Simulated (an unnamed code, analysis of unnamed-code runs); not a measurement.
# monolayer CaHBr with V_Ca, part 2 of 3

Question: what does V_Ca cost in monolayer CaHBr, which spin state does it take, and where do its states lie against the vacuum level? Model: a cell of 54 host atoms with 1 Ca taken out, with vacuum above and below.

unnamed code; plane-wave PAW DFT, PBE and PBE0; supercells relaxed in a periodic cell with vacuum, the primitive cell and the final single points with the Coulomb interaction cut along the normal.

So far. Step 4 (Band edges against the vacuum level): The band edges were searched for over the zone, on the density of this mesh. The valence top lies 6.85 eV and the conduction bottom 2.63 eV below the vacuum level: a gap of 4.22 eV.

## Step 5: Relaxing the neutral defect

Level of this step: plane-wave PAW DFT, PBE, fully periodic cell with vacuum; relaxation of a defect in a monolayer at fixed charge, a uniform background where charged (unnamed code).

Atoms start from random displacements, so no symmetry is imposed. The relaxation runs in a plain periodic cell, 19 Å high against 38 Å with the cut-off, with 14 Å between the perfect sheet and its image; that is cheaper, but a defect with a dipole feels the field of its images there. Several total moments are run in turn (0 without spin polarisation, the others held), because an open shell can settle in more than one spin state.

q0.relax_smeared/input.yaml reads:

```yaml
crystal:
  lattice:
    - [11.48911016, 0.0, 0.0]
    - [0.0, 11.48911016, 0.0]
    - [0.0, 0.0, 19.0]
  atoms:
    - { symbol: Ca, position: [0.0, 0.0, 0.56826808] }
    - { symbol: Ca, position: [0.16666667, 0.16666667, 0.43173192] }
    - { symbol: H, position: [0.16666667, 0.0, 0.5] }
    - { symbol: H, position: [0.0, 0.16666667, 0.5] }
    - { symbol: Br, position: [0.16666667, 0.16666667, 0.64089359] }
    - { symbol: Br, position: [0.0, 0.0, 0.35910641] }
    - { symbol: Ca, position: [0.0, 0.33333333, 0.56826808] }
    - { symbol: Ca, position: [0.16666667, 0.5, 0.43173192] }
    - { symbol: H, position: [0.16666667, 0.33333333, 0.5] }
    - { symbol: H, position: [0.0, 0.5, 0.5] }
    - { symbol: Br, position: [0.16666667, 0.5, 0.64089359] }
    - { symbol: Br, position: [0.0, 0.33333333, 0.35910641] }
    - { symbol: Ca, position: [0.0, 0.66666667, 0.56826808] }
    - { symbol: Ca, position: [0.16666667, 0.83333333, 0.43173192] }
    - { symbol: H, position: [0.16666667, 0.66666667, 0.5] }
    - { symbol: H, position: [0.0, 0.83333333, 0.5] }
    - { symbol: Br, position: [0.16666667, 0.83333333, 0.64089359] }
    - { symbol: Br, position: [0.0, 0.66666667, 0.35910641] }
    - { symbol: Ca, position: [0.33333333, 0.0, 0.56826808] }
    - { symbol: Ca, position: [0.5, 0.16666667, 0.43173192] }
    - { symbol: H, position: [0.5, 0.0, 0.5] }
    - { symbol: H, position: [0.33333333, 0.16666667, 0.5] }
    - { symbol: Br, position: [0.5, 0.16666667, 0.64089359] }
    - { symbol: Br, position: [0.33333333, 0.0, 0.35910641] }
    - { symbol: Ca, position: [0.33333333, 0.33333333, 0.56826808] }
    - { symbol: H, position: [0.5, 0.33333333, 0.5] }
    - { symbol: H, position: [0.33333333, 0.5, 0.5] }
    - { symbol: Br, position: [0.5, 0.5, 0.64089359] }
    - { symbol: Br, position: [0.33333333, 0.33333333, 0.35910641] }
    - { symbol: Ca, position: [0.33333333, 0.66666667, 0.56826808] }
    - { symbol: Ca, position: [0.5, 0.83333333, 0.43173192] }
    - { symbol: H, position: [0.5, 0.66666667, 0.5] }
    - { symbol: H, position: [0.33333333, 0.83333333, 0.5] }
    - { symbol: Br, position: [0.5, 0.83333333, 0.64089359] }
    - { symbol: Br, position: [0.33333333, 0.66666667, 0.35910641] }
    - { symbol: Ca, position: [0.66666667, 0.0, 0.56826808] }
    - { symbol: Ca, position: [0.83333333, 0.16666667, 0.43173192] }
    - { symbol: H, position: [0.83333333, 0.0, 0.5] }
    - { symbol: H, position: [0.66666667, 0.16666667, 0.5] }
    - { symbol: Br, position: [0.83333333, 0.16666667, 0.64089359] }
    - { symbol: Br, position: [0.66666667, 0.0, 0.35910641] }
    - { symbol: Ca, position: [0.66666667, 0.33333333, 0.56826808] }
    - { symbol: Ca, position: [0.83333333, 0.5, 0.43173192] }
    - { symbol: H, position: [0.83333333, 0.33333333, 0.5] }
    - { symbol: H, position: [0.66666667, 0.5, 0.5] }
    - { symbol: Br, position: [0.83333333, 0.5, 0.64089359] }
    - { symbol: Br, position: [0.66666667, 0.33333333, 0.35910641] }
    - { symbol: Ca, position: [0.66666667, 0.66666667, 0.56826808] }
    - { symbol: Ca, position: [0.83333333, 0.83333333, 0.43173192] }
    - { symbol: H, position: [0.83333333, 0.66666667, 0.5] }
    - { symbol: H, position: [0.66666667, 0.83333333, 0.5] }
    - { symbol: Br, position: [0.83333333, 0.83333333, 0.64089359] }
    - { symbol: Br, position: [0.66666667, 0.66666667, 0.35910641] }
basis:
  ecutwfc: 420
  xc_grid: 2
hamiltonian:
  xc: pbe
kpoints:
  mp_grid: { grid: [2, 2, 1] }
scf:
  occupations: { method: fermi_dirac, width: 0.01 }
  max_iter: 100
output:
  forces: true
relax:
  f_tol: 0.02
  max_steps: 80
  random_displacement: { amplitude: 0.05, seed: 5896 }
```

Command:

```
$ dft run input.yaml --threads 4 --pin off --max-ram 10362MiB --backend cpu --events-out ev --progress --plain --runs-dir out
```

Numbers of over 12 decimals in the logs are rounded to 6 here.

Output:

```text
[...]
Crystal: 53 atoms, lattice volume = 2507.993 Å³
Basis set: ecut = 420 eV, 48983 PW (Γ), exchange–correlation on 160×160×256 points (8 copies of the dense FFT grid, shifted against one another)
Bands: 210, of which v1, the nominal top of the filled ones, is band 157 counted from 1 (156 counted from 0)
Symmetry: 1 space group operations
k-points: 4
[...]
SCF iter   1: F=—  HF=-81334.158945 eV  |F-HF|=—  |Δ(HF+E_count)|=         —  Δρ=5.65e-3  dr2=2.99e0  ethr=1.77e-3  ⟨swp⟩=11.8  Hψ=5212  notcnv=0  defer=124
[...]
SCF iter  19: F=-81333.588925 eV  HF=-81333.588926 eV  |F-HF|=1.13e-6  |Δ(HF+E_count)|=   5.58e-7  Δρ=8.42e-6  dr2=3.99e-6  ethr=3.18e-9  ⟨swp⟩=4.0  Hψ=2210  notcnv=0
SCF 1 converged in 19 iterations: F = -81333.588925 eV  dr2 = 3.99e-6
[...]
relax step   1: F+E_penalty+E_count = -81333.58892515 eV  Δ(F+E_penalty+E_count) = +0.000e0 eV  max|allowed force component| = 5.527e-1 eV/Å  Δτ_max = 0.0000 Å  (19 SCF iters, dr2 threshold 1.00e-5 eV, accepted)
[...]
relax step   2: F+E_penalty+E_count = -81334.06154043 eV  Δ(F+E_penalty+E_count) = -4.726e-1 eV  max|allowed force component| = 3.457e-1 eV/Å  Δτ_max = 0.1991 Å  (11 SCF iters, dr2 threshold 1.91e-5 eV, accepted)
relax step   3: F+E_penalty+E_count = -81334.16621589 eV  Δ(F+E_penalty+E_count) = -1.047e-1 eV  max|allowed force component| = 1.956e-1 eV/Å  Δτ_max = 0.2000 Å  (9 SCF iters, dr2 threshold 7.47e-6 eV, accepted)
relax step   4: F+E_penalty+E_count = -81334.25929801 eV  Δ(F+E_penalty+E_count) = -9.308e-2 eV  max|allowed force component| = 9.259e-2 eV/Å  Δτ_max = 0.0741 Å  (8 SCF iters, dr2 threshold 1.22e-5 eV, accepted)
relax step   5: F+E_penalty+E_count = -81334.28545047 eV  Δ(F+E_penalty+E_count) = -2.615e-2 eV  max|allowed force component| = 1.248e-1 eV/Å  Δτ_max = 0.0495 Å  (8 SCF iters, dr2 threshold 1.92e-6 eV, accepted)
relax step   6: F+E_penalty+E_count = -81334.42838930 eV  Δ(F+E_penalty+E_count) = -1.429e-1 eV  max|allowed force component| = 4.036e-1 eV/Å  Δτ_max = 0.1954 Å  (8 SCF iters, dr2 threshold 3.49e-6 eV, accepted)
relax step   7: F+E_penalty+E_count = -81334.74548437 eV  Δ(F+E_penalty+E_count) = -3.171e-1 eV  max|allowed force component| = 8.189e-1 eV/Å  Δτ_max = 0.1949 Å  (6 SCF iters, dr2 threshold 1.00e-4 eV, accepted)
relax step   8: F+E_penalty+E_count = -81335.25986296 eV  Δ(F+E_penalty+E_count) = -5.144e-1 eV  max|allowed force component| = 1.316e0 eV/Å  Δτ_max = 0.1965 Å  (5 SCF iters, dr2 threshold 1.00e-4 eV, accepted)
relax step   9: F+E_penalty+E_count = -81335.54618124 eV  Δ(F+E_penalty+E_count) = -2.863e-1 eV  max|allowed force component| = 1.561e0 eV/Å  Δτ_max = 0.1078 Å  (5 SCF iters, dr2 threshold 1.00e-4 eV, accepted)
relax step  10: F+E_penalty+E_count = -81336.04019823 eV  Δ(F+E_penalty+E_count) = -4.940e-1 eV  max|allowed force component| = 1.797e0 eV/Å  Δτ_max = 0.2000 Å  (5 SCF iters, dr2 threshold 1.00e-4 eV, accepted)
relax step  11: F+E_penalty+E_count = -81336.94549798 eV  Δ(F+E_penalty+E_count) = -9.053e-1 eV  max|allowed force component| = 1.258e0 eV/Å  Δτ_max = 0.1949 Å  (5 SCF iters, dr2 threshold 1.00e-4 eV, accepted)
relax step  12: F+E_penalty+E_count = -81335.90511550 eV  Δ(F+E_penalty+E_count) = +1.040e0 eV  max|allowed force component| = 1.445e1 eV/Å  Δτ_max = 0.1956 Å  (5 SCF iters, dr2 threshold 1.00e-4 eV, rejected (line search))
relax step  13: F+E_penalty+E_count = -81337.32086492 eV  Δ(F+E_penalty+E_count) = -3.754e-1 eV  max|allowed force component| = 6.789e-1 eV/Å  Δτ_max = 0.0929 Å  (7 SCF iters, accepted)
relax step  14: F+E_penalty+E_count = -81337.52311498 eV  Δ(F+E_penalty+E_count) = -2.023e-1 eV  max|allowed force component| = 5.465e-1 eV/Å  Δτ_max = 0.0965 Å  (4 SCF iters, dr2 threshold 1.00e-4 eV, accepted)
relax step  15: F+E_penalty+E_count = -81337.75618627 eV  Δ(F+E_penalty+E_count) = -2.331e-1 eV  max|allowed force component| = 3.728e-1 eV/Å  Δτ_max = 0.1463 Å  (4 SCF iters, dr2 threshold 8.70e-5 eV, accepted)
relax step  16: F+E_penalty+E_count = -81337.92940303 eV  Δ(F+E_penalty+E_count) = -1.732e-1 eV  max|allowed force component| = 7.594e-1 eV/Å  Δτ_max = 0.1925 Å  (4 SCF iters, dr2 threshold 6.47e-5 eV, accepted)
relax step  17: F+E_penalty+E_count = -81338.00488927 eV  Δ(F+E_penalty+E_count) = -7.549e-2 eV  max|allowed force component| = 5.263e-1 eV/Å  Δτ_max = 0.2000 Å  (4 SCF iters, dr2 threshold 1.00e-4 eV, accepted)
relax step  18: F+E_penalty+E_count = -81338.05242227 eV  Δ(F+E_penalty+E_count) = -4.753e-2 eV  max|allowed force component| = 1.131e0 eV/Å  Δτ_max = 0.1926 Å  (5 SCF iters, dr2 threshold 1.00e-4 eV, accepted)
relax step  19: F+E_penalty+E_count = -81338.11583665 eV  Δ(F+E_penalty+E_count) = -6.341e-2 eV  max|allowed force component| = 1.867e-1 eV/Å  Δτ_max = 0.2000 Å  (5 SCF iters, dr2 threshold 1.00e-4 eV, accepted)
relax step  20: F+E_penalty+E_count = -81338.07751429 eV  Δ(F+E_penalty+E_count) = +3.832e-2 eV  max|allowed force component| = 2.670e-1 eV/Å  Δτ_max = 0.2000 Å  (6 SCF iters, dr2 threshold 2.18e-6 eV, rejected (line search))
relax step  21: F+E_penalty+E_count = -81338.13916448 eV  Δ(F+E_penalty+E_count) = -2.333e-2 eV  max|allowed force component| = 3.515e-1 eV/Å  Δτ_max = 0.0998 Å  (7 SCF iters, accepted)
relax step  22: F+E_penalty+E_count = -81338.14946438 eV  Δ(F+E_penalty+E_count) = -1.030e-2 eV  max|allowed force component| = 7.850e-2 eV/Å  Δτ_max = 0.1000 Å  (5 SCF iters, dr2 threshold 7.72e-6 eV, accepted)
relax step  23: F+E_penalty+E_count = -81338.15541409 eV  Δ(F+E_penalty+E_count) = -5.950e-3 eV  max|allowed force component| = 8.721e-2 eV/Å  Δτ_max = 0.1139 Å  (6 SCF iters, accepted)
relax step  24: F+E_penalty+E_count = -81338.15624677 eV  Δ(F+E_penalty+E_count) = -8.327e-4 eV  max|allowed force component| = 2.569e-2 eV/Å  Δτ_max = 0.0217 Å  (5 SCF iters, dr2 threshold 4.75e-7 eV, accepted)
relax step  25: F+E_penalty+E_count = -81338.15676348 eV  Δ(F+E_penalty+E_count) = -5.167e-4 eV  max|allowed force component| = 6.225e-3 eV/Å  Δτ_max = 0.0393 Å  (6 SCF iters, accepted)
relax step  26: F+E_penalty+E_count = -81338.15704095 eV  Δ(F+E_penalty+E_count) = -2.775e-4 eV  max|allowed force component| = 1.055e-2 eV/Å  Δτ_max = 0.0429 Å  (6 SCF iters, accepted)
relax step  27: F+E_penalty+E_count = -81338.15723153 eV  Δ(F+E_penalty+E_count) = -1.906e-4 eV  max|allowed force component| = 8.346e-3 eV/Å  Δτ_max = 0.0540 Å  (6 SCF iters, accepted)
[...]
relax step  28: F+E_penalty+E_count = -81338.15733491 eV  Δ(F+E_penalty+E_count) = -1.034e-4 eV  max|allowed force component| = 4.577e-3 eV/Å  Δτ_max = 0.0384 Å  (5 SCF iters, accepted)
SCF converged after 5 iterations
Free energy (F): -81338.157335 eV
[...]
Internal energy: -81338.157335 eV  (E = F + TS)
E sigma→0 (E₀):  -81338.157335 eV
Fermi energy:    -0.423066 eV
[...]
--- Forces (eV/Å), atoms counted from 1 ---
  atom   1  Ca     0.00028726    -0.00088266     0.00061479
  atom   2  Ca     0.00115720     0.00057893     0.00080914
  [... 23 atoms left out ...]
  atom  26  H      0.00102748    -0.00044839     0.00086518
  atom  27  H      0.00117337     0.00049721    -0.00053826
  [... 1 atom left out ...]
  atom  29  Br    -0.00063661    -0.00168138    -0.00059166
  atom  30  Ca    -0.00089638     0.00192791    -0.00101245
  [... 1 atom left out ...]
  atom  32  H     -0.00021924    -0.00117146     0.00000788
  [... 2 atoms left out ...]
  atom  35  Br     0.00015123    -0.00113464     0.00122602
  [... 9 atoms left out ...]
  atom  45  H      0.00103542     0.00058355    -0.00033114
  [... 1 atom left out ...]
  atom  47  Br    -0.00217239     0.00323800     0.00457592
  atom  48  Ca     0.00179005     0.00143319    -0.00113403
  [... 4 atoms left out ...]
  atom  53  Br     0.00116794     0.00110633    -0.00008201
  max |Σ_I F_I| component: 6.13e-5 eV/Å
--- Relaxed structure (28 steps of the walk, 26 accepted, 0 SCFs on fresh bases) ---
  F+E_penalty+E_count = -81338.15733491 eV   max|allowed force component| = 4.577e-3 eV/Å
  atoms:
    - { symbol: Ca, position: [0.001843, -0.001171, 0.564853] }
    - { symbol: Ca, position: [0.170447, 0.167967, 0.430362] }
    [... 23 atoms left out ...]
    - { symbol: H, position: [0.548924, 0.446131, 0.498582] }
    - { symbol: H, position: [0.320502, 0.493573, 0.511276] }
    [... 1 atom left out ...]
    - { symbol: Br, position: [0.336635, 0.326701, 0.363193] }
    - { symbol: Ca, position: [0.335962, 0.664693, 0.564641] }
    [... 1 atom left out ...]
    - { symbol: H, position: [0.507070, 0.680240, 0.511314] }
    [... 2 atoms left out ...]
    - { symbol: Br, position: [0.329861, 0.670818, 0.361285] }
    [... 9 atoms left out ...]
    - { symbol: H, position: [0.582333, 0.413383, 0.469768] }
    [... 1 atom left out ...]
    - { symbol: Br, position: [0.676705, 0.323930, 0.356273] }
    - { symbol: Ca, position: [0.664276, 0.682587, 0.575222] }
    [... 4 atoms left out ...]
    - { symbol: Br, position: [0.673862, 0.663824, 0.363320] }
```

It took 6 min on 4 threads of Intel Xeon 6975P-C (Granite Rapids), shared host; peak memory 8.4 GiB; 23 min of CPU time.

In the next tables energies count from the displaced start, and moves from the positions in the input.

Relaxation path (22 of 28):

| step | energy less that of the first step (eV) | largest force component (eV/Å) |
| --- | --- | --- |
| 1 | 0.0000 | 0.5527 |
| 2 | -0.4726 | 0.3457 |
| 4 | -0.6704 | 0.0926 |
| 5 | -0.6965 | 0.1248 |
| 6 | -0.8395 | 0.4036 |
| 7 | -1.1566 | 0.8189 |
| 9 | -1.9573 | 1.5614 |
| 10 | -2.4513 | 1.7971 |
| 11 | -3.3566 | 1.2579 |
| 13 | -3.7319 | 0.6789 |
| 14 | -3.9342 | 0.5465 |
| 15 | -4.1673 | 0.3728 |
| 16 | -4.3405 | 0.7594 |
| 18 | -4.4635 | 1.1309 |
| 19 | -4.5269 | 0.1867 |
| 20 | -4.4886 | 0.2670 |
| 22 | -4.5605 | 0.0785 |
| 23 | -4.5665 | 0.0872 |
| 24 | -4.5673 | 0.0257 |
| 25 | -4.5678 | 0.0062 |
| 27 | -4.5683 | 0.0083 |
| 28 | -4.5684 | 0.0046 |

Relaxation steps 12, 20 were tried and not accepted.

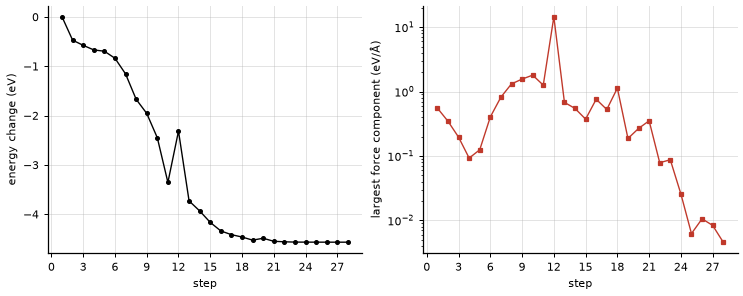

Energy and largest force along the relaxation.

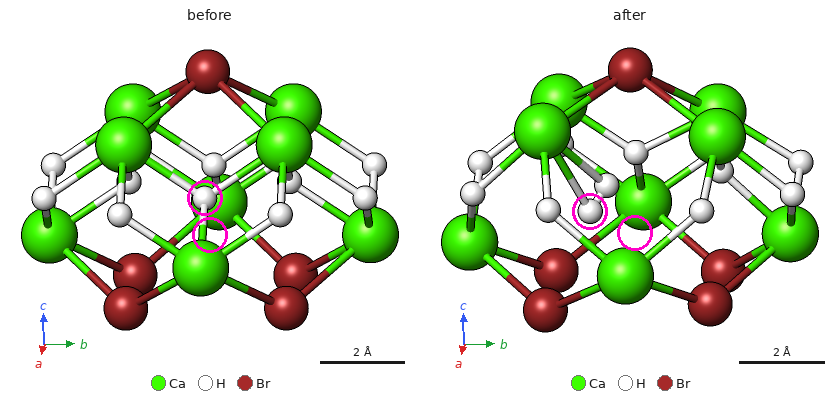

Before and after: the atoms that start within 5 Å of the centre. H45, which moves most, is ringed if it is among them. A ring with no atom in it marks the empty centre.

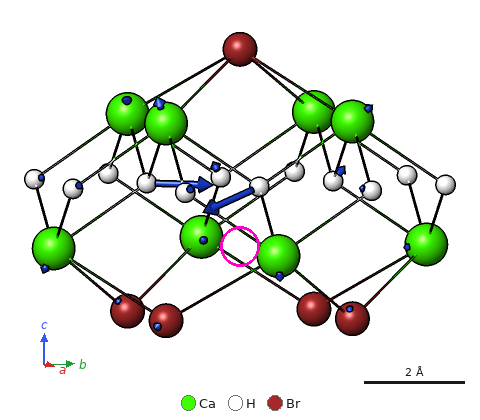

Displacements in the relaxation from the typed sites near the centre, scaled, the mean shift taken out; the longest in the cell stands for 1.51 Å. A ring marks the centre wherever it is empty.

The atoms that moved most (Å, from the sites as typed, ahead of the random displacement, the mean shift of all atoms taken out):

| atom | dx | dy | dz | length |
| --- | --- | --- | --- | --- |
| H45 | -0.969 | -1.000 | -0.573 | 1.506 |
| H26 | 0.562 | 1.291 | -0.026 | 1.408 |
| Ca42 | 0.125 | -0.123 | 0.296 | 0.344 |
| H32 | 0.081 | 0.151 | 0.216 | 0.276 |
| H27 | -0.148 | -0.079 | 0.216 | 0.273 |
| Ca43 | 0.098 | -0.007 | -0.213 | 0.234 |
| Ca20 | 0.010 | -0.095 | -0.212 | 0.233 |
| Ca48 | -0.028 | 0.178 | 0.133 | 0.224 |

The atoms nearest to the centre after the run:

| atom | distance (Å) |
| --- | --- |
| H26 | 1.521 |
| H45 | 1.552 |
| H27 | 2.558 |
| H32 | 2.565 |
| Br29 | 3.030 |
| Br53 | 3.037 |
| Br35 | 3.076 |
| Br47 | 3.205 |

Among the atoms that came to bonding distance: H45–H26 0.77 Å (from 2.71).

All neutral relaxations:

| moment (μB) | filling | outcome | structures computed | largest displacement from the input (Å) | added thickness (Å) | time |
| --- | --- | --- | --- | --- | --- | --- |
| 0 | fixed | not converged | - | - | - | 83 s |
| 0 | smeared | converged | 28 | 1.51 | 0.16 | 6 min |
| 2 | smeared | not converged | - | - | - | 4.7 min |

With the common shift of the atoms taken out, the largest displacement is 1.51 Å, and the sheet with its defect is 0.16 Å thicker than the perfect one.

(Part 2 of 3 ends here.)

[Logs are printed without paths, hosts, clocks, repeated set-up lines and the standing remarks that a program may print on its own settings, such as how far it seeks lower states.]

[Hosts, paths, dates, database ids (printed as entryN), source tags and the programs' standing remarks are cut or masked in the printed files.]

[Maps of the electrostatic potential energy from the unnamed code leave out the sawtooth potential of an applied field or a dipole correction, so their vacuum need not be flat.]
